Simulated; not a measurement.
# Se_O in Al₂O₃: formation energy and charge states

Se on an O site (Se_O) in Al₂O₃ (R3̄c), in a supercell of 80 atoms, by PBEsol. Formation energies are given with chemical potentials of the pure elements. For O that is the O-rich limit. Other conditions shift all charge states alike, by an amount that depends on the compounds of Se too. The solid line is the lowest formation energy, dotted lines continue each charge state, and the slope is the charge.

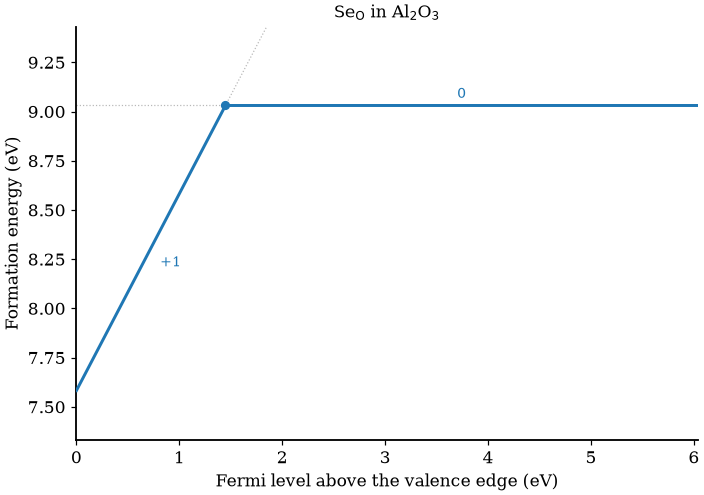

As the Fermi level rises through the gap, the lowest state goes +1 → 0. The transition level is ε(+1/0) = 1.45 eV above the valence edge.

```
charge state  formation energy at the valence edge (eV)  at the conduction edge (eV)
          +1                                       7.58                        13.62
           0                                       9.03                         9.03
```

Charge states from +1 to −1 were run. In charge state −1 carriers would sit in a band of the host, so it is left out. The corrections for finite cell size reach 0.49 eV. The gap of 6.04 eV is that of PBEsol, which is as a rule too small; with a hybrid functional levels can move by an eV or more too. The chemical potential of Se is that of the pure element; where a compound with the host's elements holds it more firmly, the true limit is lower, which raises all these energies alike and leaves the levels alone.

Values given without a source come from calculations.

Wall times in the study that this comes from, which may hold more runs than are used here, all on 4 threads of Arm Neoverse V1, shared host:

| run | level | formula | atoms | charge | k-mesh | cutoff | runs | wall time |
| --- | --- | --- | --- | --- | --- | --- | --- | --- |
| relaxation of atoms | PBEsol, spin-polarised | Al32SeO47 | 80 | -1 | 1×1×1 | 420 eV | 1 | 99 s |
| relaxation of atoms | PBEsol | Al32SeO47 | 80 | 0 | 1×1×1 | 420 eV | 1 | 53 s |
| relaxation of atoms | PBEsol, spin-polarised | Al32SeO47 | 80 | +1 | 1×1×1 | 420 eV | 1 | 2.5 min |
| relaxation of atoms and bands | PBEsol | Al2O3 | 10 | 0 | 2×2×2 | 420 eV | 1 | 2.8 s |
| SCF and fields at the nuclei, from a saved state | PBEsol, spin-polarised | Al32SeO47 | 80 | -1 | 2×2×2 | 420 eV | 1 | 2.7 min |
| SCF, from a saved state | PBEsol | Al32SeO47 | 80 | 0 | 2×2×2 | 420 eV | 3 | 54 to 71 s each |
| SCF and fields at the nuclei, from a saved state | PBEsol, spin-polarised | Al32SeO47 | 80 | +1 | 2×2×2 | 420 eV | 1 | 2.4 min |
| SCF and bands | PBEsol | Al2O3 | 10 | 0 | 4×4×4 | 420 eV | 1 | 3 s |
| place-levels (post-processing) | PBEsol | Al32SeO47 | 80 | 0 | – | – | 1 | 0.43 s |

Each time is that of one step. Some steps read the files of earlier runs, which need not all be listed here.
